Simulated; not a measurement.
# Run report: CH$_{10}$OSi$_{2}$, geometry relaxation (part 1 of 3)

- system: CH$_{10}$OSi$_{2}$
- method: RKS PBE0-D4/def2-TZVP

The geometry is a transition state displaced along its imaginary mode. The reaction was set up to form Si1–O7 and Si2–H6 and to break Si1–Si2 and H6–O7 (atoms counted from 1 in the order of the input); sticks are drawn by distance alone. Figures and captions count atoms from 1; the log counts them from 0 in places.

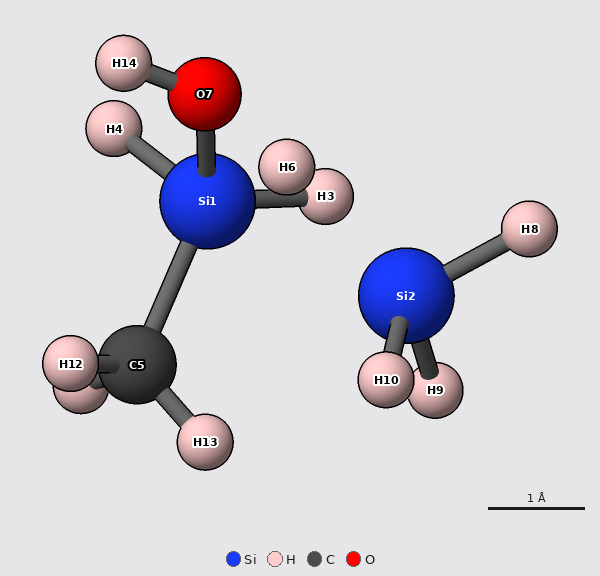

Figure 1. The structure as given in the input (ball-and-stick view, seen at a tilt; atoms are numbered from 1 in the order of the input). Bond lengths as drawn: C–H 1.09 to 1.10 Å, C–Si 1.88 Å, H–O 0.98 Å, H–Si 1.47 to 1.52 Å and O–Si 1.72 Å.

Input file:
```yaml
crystal:
  periodic: [false, false, false]
  atoms:
    - {symbol: Si, position_ang: [0.446183, -1.080630, 0.042071]}
    - {symbol: Si, position_ang: [-0.410068, 1.541238, 1.100463]}
    - {symbol: H, position_ang: [-0.109008, -1.417103, 1.382499]}
    - {symbol: H, position_ang: [1.148167, -2.296839, -0.377076]}
    - {symbol: C, position_ang: [-0.844032, -0.754301, -1.288964]}
    - {symbol: H, position_ang: [1.176287, 0.876107, 0.430360]}
    - {symbol: O, position_ang: [1.897919, -0.159809, 0.082511]}
    - {symbol: H, position_ang: [-0.053304, 2.009550, 2.462082]}
    - {symbol: H, position_ang: [-1.751736, 0.863001, 1.298728]}
    - {symbol: H, position_ang: [-0.763700, 2.755052, 0.292530]}
    - {symbol: H, position_ang: [-1.181031, -1.728061, -1.667329]}
    - {symbol: H, position_ang: [-0.370906, -0.228087, -2.126566]}
    - {symbol: H, position_ang: [-1.719972, -0.177085, -0.975063]}
    - {symbol: H, position_ang: [2.535201, -0.202933, -0.656145]}
basis:
  gaussian: {orbitals: def2-TZVP}
hamiltonian: {xc: pbe0, dispersion: d4}
relax: {f_tol: 0.005, max_steps: 200}
```

Run on 8 threads of Arm Neoverse V2, 23 GiB of memory available, shared host.

Command:
```bash
dft run in.yaml --threads 8 --pin off --events-out ev --progress --plain --max-ram 19148MiB
```

The program's output:
```
Functional definition: PBE0
  name "PBE0"
  cite "Adamo & Barone, J. Chem. Phys. 110, 6158 (1999) doi:10.1063/1.478522"
  cite "Perdew, Burke & Ernzerhof, Phys. Rev. Lett. 77, 3865 (1996) doi:10.1103/PhysRevLett.77.3865"
  parent pbe
  parameter a = 0.25
  parameter kappa = 0.804
  parameter beta = 0.06672455060314922
  exchange = (1 - a)*pbe_x(kappa = kappa, mu = beta*pi^2/3) + a*exact_x
  correlation = pbe_c(beta = beta)
1307 factors; their error is unknown
mean field evaluation 1: about -18984.8198 eV, gradient 6.3e1 eV
mean field evaluation 2: about -18978.9643 eV, gradient 8.2e1 eV
mean field evaluation 4: about -18992.4024 eV, gradient 4.2e0 eV
mean field evaluation 8: about -18992.4429 eV, gradient 2.4e-2 eV
mean field evaluation 16: about -18992.5077 eV, gradient 2.4e-5 eV
mean field -18992.50765607 eV, -697.9617827766 hartree, gradient 2.4e-5 eV, S^2 0.000000; 0 other end points of the search recorded, 0 dependent functions left out
the calculation of the forces begins
reference -18992.50769368 eV, -697.9617841588 hartree; 26, 26 occupied and 170, 170 virtual orbitals, 1307 factors
relax step   1: F+E_penalty+E_count = -18992.75881232 eV  Δ(F+E_penalty+E_count) = +0.000e0 eV  max|allowed force component| = 1.843e0 eV/Å  Δτ_max = 0.0000 Å  (27 SCF iters, accepted)
these checks for a lower state are left out or cut short: starts, cluster_reference, orbital_swaps, neighbouring_geometries, increment
1307 factors; their error is unknown
mean field -18993.04258258 eV, -697.9814409632 hartree, gradient 1.9e-5 eV, S^2 0.000000; 0 other end points of the search recorded, 0 dependent functions left out
[... from here on the field's lines of each further geometry are left out, up to the last ...]
relax step   2: F+E_penalty+E_count = -18993.28891273 eV  Δ(F+E_penalty+E_count) = -5.301e-1 eV  max|allowed force component| = 2.083e0 eV/Å  Δτ_max = 0.1929 Å  (30 SCF iters, accepted)
relax step   3: F+E_penalty+E_count = -18993.91133359 eV  Δ(F+E_penalty+E_count) = -6.224e-1 eV  max|allowed force component| = 1.465e0 eV/Å  Δτ_max = 0.1945 Å  (29 SCF iters, accepted)
relax step   4: F+E_penalty+E_count = -18994.28971643 eV  Δ(F+E_penalty+E_count) = -3.784e-1 eV  max|allowed force component| = 1.319e0 eV/Å  Δτ_max = 0.1948 Å  (28 SCF iters, accepted)
relax step   5: F+E_penalty+E_count = -18994.58011281 eV  Δ(F+E_penalty+E_count) = -2.904e-1 eV  max|allowed force component| = 1.070e0 eV/Å  Δτ_max = 0.1998 Å  (29 SCF iters, accepted)
relax step   6: F+E_penalty+E_count = -18994.74031271 eV  Δ(F+E_penalty+E_count) = -1.602e-1 eV  max|allowed force component| = 6.145e-1 eV/Å  Δτ_max = 0.2000 Å  (29 SCF iters, accepted)
relax step   7: F+E_penalty+E_count = -18994.80616630 eV  Δ(F+E_penalty+E_count) = -6.585e-2 eV  max|allowed force component| = 1.566e-1 eV/Å  Δτ_max = 0.2000 Å  (28 SCF iters, accepted)
relax step   8: F+E_penalty+E_count = -18994.82259809 eV  Δ(F+E_penalty+E_count) = -1.643e-2 eV  max|allowed force component| = 3.978e-1 eV/Å  Δτ_max = 0.2000 Å  (28 SCF iters, accepted)
relax step   9: F+E_penalty+E_count = -18994.83060939 eV  Δ(F+E_penalty+E_count) = -8.011e-3 eV  max|allowed force component| = 2.140e-1 eV/Å  Δτ_max = 0.0586 Å  (30 SCF iters, accepted)
relax step  10: F+E_penalty+E_count = -18994.83790412 eV  Δ(F+E_penalty+E_count) = -7.295e-3 eV  max|allowed force component| = 1.830e-1 eV/Å  Δτ_max = 0.1925 Å  (27 SCF iters, accepted)
relax step  11: F+E_penalty+E_count = -18994.83804601 eV  Δ(F+E_penalty+E_count) = -1.419e-4 eV  max|allowed force component| = 3.820e-1 eV/Å  Δτ_max = 0.0833 Å  (29 SCF iters, accepted)
relax step  12: F+E_penalty+E_count = -18994.84048446 eV  Δ(F+E_penalty+E_count) = -2.438e-3 eV  max|allowed force component| = 1.947e-1 eV/Å  Δτ_max = 0.0893 Å  (29 SCF iters, accepted)
relax step  13: F+E_penalty+E_count = -18994.84029272 eV  Δ(F+E_penalty+E_count) = +1.917e-4 eV  max|allowed force component| = 2.749e-1 eV/Å  Δτ_max = 0.0782 Å  (28 SCF iters, rejected (line search))
relax step  14: F+E_penalty+E_count = -18994.84175387 eV  Δ(F+E_penalty+E_count) = -1.269e-3 eV  max|allowed force component| = 7.843e-2 eV/Å  Δτ_max = 0.0390 Å  (29 SCF iters, accepted)
relax step  15: F+E_penalty+E_count = -18994.83909015 eV  Δ(F+E_penalty+E_count) = +2.664e-3 eV  max|allowed force component| = 4.399e-1 eV/Å  Δτ_max = 0.0977 Å  (28 SCF iters, rejected (line search))
relax step  16: F+E_penalty+E_count = -18994.84185417 eV  Δ(F+E_penalty+E_count) = -1.003e-4 eV  max|allowed force component| = 5.435e-2 eV/Å  Δτ_max = 0.0489 Å  (29 SCF iters, accepted)
relax step  17: F+E_penalty+E_count = -18994.84284743 eV  Δ(F+E_penalty+E_count) = -9.933e-4 eV  max|allowed force component| = 8.113e-2 eV/Å  Δτ_max = 0.0332 Å  (30 SCF iters, accepted)
relax step  18: F+E_penalty+E_count = -18994.84346464 eV  Δ(F+E_penalty+E_count) = -6.172e-4 eV  max|allowed force component| = 1.263e-2 eV/Å  Δτ_max = 0.0333 Å  (30 SCF iters, accepted)
relax step  19: F+E_penalty+E_count = -18994.84427680 eV  Δ(F+E_penalty+E_count) = -8.122e-4 eV  max|allowed force component| = 7.963e-2 eV/Å  Δτ_max = 0.1123 Å  (30 SCF iters, accepted)
relax step  20: F+E_penalty+E_count = -18994.84467565 eV  Δ(F+E_penalty+E_count) = -3.989e-4 eV  max|allowed force component| = 4.536e-2 eV/Å  Δτ_max = 0.0143 Å  (31 SCF iters, accepted)
relax step  21: F+E_penalty+E_count = -18994.84503009 eV  Δ(F+E_penalty+E_count) = -3.544e-4 eV  max|allowed force component| = 2.497e-2 eV/Å  Δτ_max = 0.0507 Å  (30 SCF iters, accepted)
relax step  22: F+E_penalty+E_count = -18994.84511211 eV  Δ(F+E_penalty+E_count) = -8.202e-5 eV  max|allowed force component| = 1.683e-2 eV/Å  Δτ_max = 0.0183 Å  (30 SCF iters, accepted)
relax step  23: F+E_penalty+E_count = -18994.84518688 eV  Δ(F+E_penalty+E_count) = -7.477e-5 eV  max|allowed force component| = 5.384e-3 eV/Å  Δτ_max = 0.0171 Å  (30 SCF iters, accepted)
relax step  24: F+E_penalty+E_count = -18994.84530301 eV  Δ(F+E_penalty+E_count) = -1.161e-4 eV  max|allowed force component| = 2.437e-2 eV/Å  Δτ_max = 0.0458 Å  (29 SCF iters, accepted)
relax step  25: F+E_penalty+E_count = -18994.84537341 eV  Δ(F+E_penalty+E_count) = -7.040e-5 eV  max|allowed force component| = 1.746e-2 eV/Å  Δτ_max = 0.0255 Å  (29 SCF iters, accepted)
relax step  26: F+E_penalty+E_count = -18994.84548901 eV  Δ(F+E_penalty+E_count) = -1.156e-4 eV  max|allowed force component| = 2.479e-2 eV/Å  Δτ_max = 0.0494 Å  (29 SCF iters, accepted)
relax step  27: F+E_penalty+E_count = -18994.84557791 eV  Δ(F+E_penalty+E_count) = -8.890e-5 eV  max|allowed force component| = 2.628e-2 eV/Å  Δτ_max = 0.0235 Å  (30 SCF iters, accepted)
relax step  28: F+E_penalty+E_count = -18994.84571149 eV  Δ(F+E_penalty+E_count) = -1.336e-4 eV  max|allowed force component| = 6.112e-2 eV/Å  Δτ_max = 0.0855 Å  (29 SCF iters, accepted)
relax step  29: F+E_penalty+E_count = -18994.84590567 eV  Δ(F+E_penalty+E_count) = -1.942e-4 eV  max|allowed force component| = 4.071e-2 eV/Å  Δτ_max = 0.0082 Å  (22 SCF iters, accepted)
relax step  30: F+E_penalty+E_count = -18994.84618554 eV  Δ(F+E_penalty+E_count) = -2.799e-4 eV  max|allowed force component| = 1.038e-2 eV/Å  Δτ_max = 0.0198 Å  (30 SCF iters, accepted)
relax step  31: F+E_penalty+E_count = -18994.84658270 eV  Δ(F+E_penalty+E_count) = -3.972e-4 eV  max|allowed force component| = 1.420e-2 eV/Å  Δτ_max = 0.0580 Å  (29 SCF iters, accepted)
relax step  32: F+E_penalty+E_count = -18994.84309647 eV  Δ(F+E_penalty+E_count) = +3.486e-3 eV  max|allowed force component| = 2.577e-1 eV/Å  Δτ_max = 0.1965 Å  (27 SCF iters, rejected (line search))
relax step  33: F+E_penalty+E_count = -18994.84608415 eV  Δ(F+E_penalty+E_count) = +4.985e-4 eV  max|allowed force component| = 1.097e-1 eV/Å  Δτ_max = 0.0087 Å  (31 SCF iters, rejected (line search))
relax step  34: F+E_penalty+E_count = -18994.84662796 eV  Δ(F+E_penalty+E_count) = -4.526e-5 eV  max|allowed force component| = 3.709e-3 eV/Å  Δτ_max = 0.0042 Å  (23 SCF iters, accepted)
relax step  35: F+E_penalty+E_count = -18994.84729258 eV  Δ(F+E_penalty+E_count) = -6.646e-4 eV  max|allowed force component| = 4.076e-2 eV/Å  Δτ_max = 0.0971 Å  (29 SCF iters, accepted)
relax step  36: F+E_penalty+E_count = -18994.84667884 eV  Δ(F+E_penalty+E_count) = +6.137e-4 eV  max|allowed force component| = 1.522e-1 eV/Å  Δτ_max = 0.1105 Å  (29 SCF iters, rejected (line search))
relax step  37: F+E_penalty+E_count = -18994.84782115 eV  Δ(F+E_penalty+E_count) = -5.286e-4 eV  max|allowed force component| = 4.326e-2 eV/Å  Δτ_max = 0.0535 Å  (29 SCF iters, accepted)
relax step  38: F+E_penalty+E_count = -18994.84856904 eV  Δ(F+E_penalty+E_count) = -7.479e-4 eV  max|allowed force component| = 5.671e-2 eV/Å  Δτ_max = 0.0728 Å  (28 SCF iters, accepted)
relax step  39: F+E_penalty+E_count = -18994.84893180 eV  Δ(F+E_penalty+E_count) = -3.628e-4 eV  max|allowed force component| = 1.384e-1 eV/Å  Δτ_max = 0.1093 Å  (28 SCF iters, accepted)
relax step  40: F+E_penalty+E_count = -18994.84986343 eV  Δ(F+E_penalty+E_count) = -9.316e-4 eV  max|allowed force component| = 8.365e-2 eV/Å  Δτ_max = 0.0123 Å  (31 SCF iters, accepted)
relax step  41: F+E_penalty+E_count = -18994.85128736 eV  Δ(F+E_penalty+E_count) = -1.424e-3 eV  max|allowed force component| = 9.414e-3 eV/Å  Δτ_max = 0.0680 Å  (29 SCF iters, accepted)
relax step  42: F+E_penalty+E_count = -18994.85286267 eV  Δ(F+E_penalty+E_count) = -1.575e-3 eV  max|allowed force component| = 1.450e-1 eV/Å  Δτ_max = 0.1974 Å  (27 SCF iters, accepted)
relax step  43: F+E_penalty+E_count = -18994.85472477 eV  Δ(F+E_penalty+E_count) = -1.862e-3 eV  max|allowed force component| = 1.094e-1 eV/Å  Δτ_max = 0.0757 Å  (29 SCF iters, accepted)
relax step  44: F+E_penalty+E_count = -18994.85683096 eV  Δ(F+E_penalty+E_count) = -2.106e-3 eV  max|allowed force component| = 2.129e-2 eV/Å  Δτ_max = 0.0886 Å  (29 SCF iters, accepted)
relax step  45: F+E_penalty+E_count = -18994.85754556 eV  Δ(F+E_penalty+E_count) = -7.146e-4 eV  max|allowed force component| = 8.214e-2 eV/Å  Δτ_max = 0.1411 Å  (28 SCF iters, accepted)
relax step  46: F+E_penalty+E_count = -18994.85819104 eV  Δ(F+E_penalty+E_count) = -6.455e-4 eV  max|allowed force component| = 3.616e-2 eV/Å  Δτ_max = 0.0234 Å  (31 SCF iters, accepted)
relax step  47: F+E_penalty+E_count = -18994.85842658 eV  Δ(F+E_penalty+E_count) = -2.355e-4 eV  max|allowed force component| = 9.740e-3 eV/Å  Δτ_max = 0.0158 Å  (30 SCF iters, accepted)
relax step  48: F+E_penalty+E_count = -18994.85855952 eV  Δ(F+E_penalty+E_count) = -1.329e-4 eV  max|allowed force component| = 6.609e-3 eV/Å  Δτ_max = 0.0372 Å  (29 SCF iters, accepted)
relax step  49: F+E_penalty+E_count = -18994.85858289 eV  Δ(F+E_penalty+E_count) = -2.337e-5 eV  max|allowed force component| = 3.843e-3 eV/Å  Δτ_max = 0.0096 Å  (31 SCF iters, accepted)
relax step  50: F+E_penalty+E_count = -18994.85859644 eV  Δ(F+E_penalty+E_count) = -1.355e-5 eV  max|allowed force component| = 4.755e-3 eV/Å  Δτ_max = 0.0066 Å  (31 SCF iters, accepted)
the calculation of the forces begins
reference -18994.64922056 eV, -698.0404838200 hartree; 26, 26 occupied and 170, 170 virtual orbitals, 1307 factors
relax step  51: F+E_penalty+E_count = -18994.85860913 eV  Δ(F+E_penalty+E_count) = -1.269e-5 eV  max|allowed force component| = 4.351e-3 eV/Å  Δτ_max = 0.0081 Å  (31 SCF iters, accepted)
```

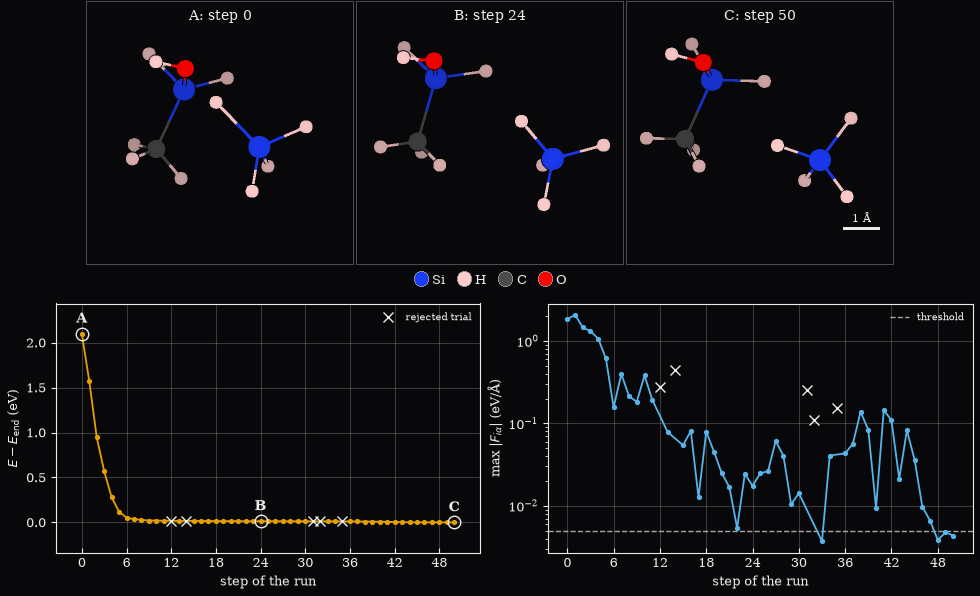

Figure 2. Frames of the relaxation (ball-and-stick view, seen at a tilt) above the curves, on which the letters mark them (the first geometry is step 0 here and step 1 in the log).

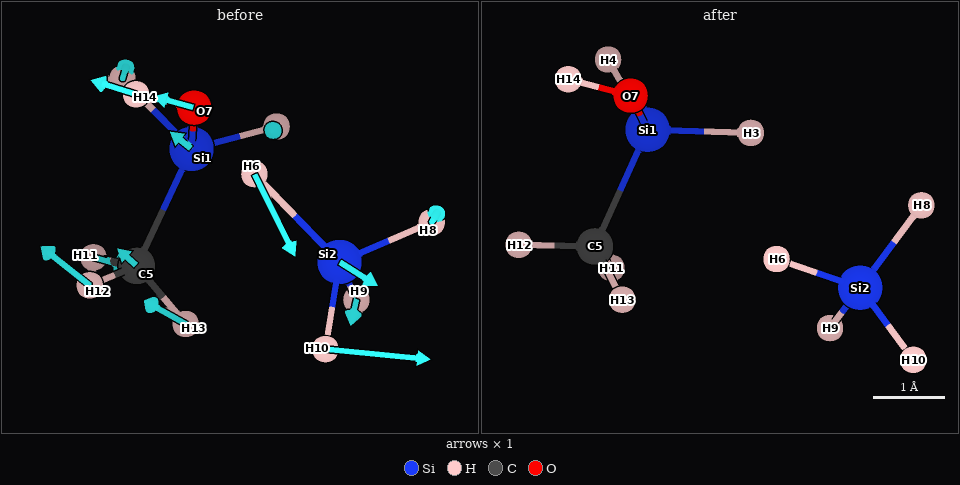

Figure 3. Before (left) and after (right) the relaxation, at one scale (ball-and-stick view, seen at a tilt). The teal arrows give the displacements, at true length. Over 50 geometry steps the energy falls by 2.100 eV. The largest force component goes from 1.8 to 0.0044 eV/Å. The line search rejected the trial steps at points 12, 14, 31, 32, 35 (counted from 0) and went back. H10 moves most after the best rigid fit: 1.55 Å. Largest moves by element: H 1.55 Å, Si 0.70 Å, O 0.65 Å, C 0.42 Å. Among the contacts that change: Si2–H6 1.846 → 1.484 Å, Si1–O7 1.720 → 1.651 Å, Si2–H9 1.516 → 1.486 Å, Si1–H4 1.465 → 1.492 Å. Among the angles that change: H6–Si2–H9 130.3° → 109.4°, H4–Si1–O7 92.7° → 110.4°, H3–Si1–O7 114.5° → 104.9°. (Atoms are counted from 1 in the order of the input.)

```
1307 factors; their error is unknown
mean field -18994.64918098 eV, -698.0404823652 hartree, gradient 4.6e-5 eV, S^2 0.000000; 1 other end points of the search recorded, 0 dependent functions left out
the calculation of the forces begins
reference -18994.64922056 eV, -698.0404838200 hartree; 26, 26 occupied and 170, 170 virtual orbitals, 1307 factors
Total energy: -18994.85864872 eV, -698.0481801627 hartree
Atom 0 at     0.698047    -1.379855    -0.140394 Å, force    -0.003036    -0.003677     0.002474 eV/Å
Atom 1 at    -0.734469     2.066661     1.444629 Å, force    -0.000506    -0.000650    -0.001096 eV/Å
Atom 2 at     0.186643    -0.940814     1.182293 Å, force    -0.000198     0.000224     0.000932 eV/Å
Atom 3 at     0.939420    -2.851733    -0.103560 Å, force     0.000159    -0.000744    -0.000334 eV/Å
Atom 4 at    -0.538176    -1.001156    -1.480410 Å, force    -0.002872     0.001644     0.000097 eV/Å
Atom 5 at     0.368185     1.991089     0.454124 Å, force     0.000627    -0.000953    -0.001889 eV/Å
Atom 6 at     2.121826    -0.567607    -0.336533 Å, force     0.003978     0.002008    -0.001273 eV/Å
Atom 7 at    -0.270521     1.552147     2.756445 Å, force     0.001168    -0.002178     0.002920 eV/Å
Atom 8 at    -1.883224     1.253509     0.968948 Å, force     0.000250    -0.000509    -0.000110 eV/Å
Atom 9 at    -1.169463     3.479484     1.593848 Å, force    -0.001522     0.004351    -0.000116 eV/Å
Atom 10 at    -1.483230    -1.513105    -1.276965 Å, force     0.000406    -0.000384    -0.000338 eV/Å
Atom 11 at    -0.181990    -1.335788    -2.458256 Å, force     0.000834    -0.000286    -0.000829 eV/Å
Atom 12 at    -0.737983     0.071213    -1.536901 Å, force    -0.000331     0.000440    -0.000739 eV/Å
Atom 13 at     2.684936    -0.823944    -1.067167 Å, force     0.001043     0.000716     0.000301 eV/Å
Dipole moment:     0.000937    -0.130153    -0.343700 e Å
```

Trajectory as extended XYZ (Å, eV, eV/Å), 34 of the 51 frames kept, from step=1 to step=51:
```
14
Properties=species:S:1:pos:R:3:forces:R:3 step=1 energy=-18992.75881
Si    0.4462   -1.0806    0.0421   -0.1171  -0.6058  -0.2292
Si   -0.4101    1.5412    1.1005    0.3215   0.3869  -0.1024
H    -0.1090   -1.4171    1.3825    0.1586   0.2949  -0.0815
H     1.1482   -2.2968   -0.3771    0.0228  -0.6409  -0.2420
C    -0.8440   -0.7543   -1.2890    0.1714   0.1291   0.0040
H     1.1763    0.8761    0.4304   -1.8432   0.7100   0.6491
O     1.8979   -0.1598    0.0825    0.9441  -0.0450  -0.6012
H    -0.0533    2.0095    2.4621    0.0252   0.1406   0.1936
H    -1.7517    0.8630    1.2987    0.4449  -0.0986  -0.1688
H    -0.7637    2.7551    0.2925    0.0557  -0.0160   0.0352
H    -1.1810   -1.7281   -1.6673    0.0480   0.1040   0.0795
H    -0.3709   -0.2281   -2.1266   -0.0776  -0.0315   0.0298
H    -1.7200   -0.1771   -0.9751    0.2124  -0.0776   0.0341
H     2.5352   -0.2029   -0.6561   -0.3667  -0.2501   0.3997
```

The PBE0-D4/def2-TZVP run behind this (14 atoms in its input) needed 70 s of wall time on 8 threads of Arm Neoverse V2. The machine was shared, so the time is rough. The program was a development build.
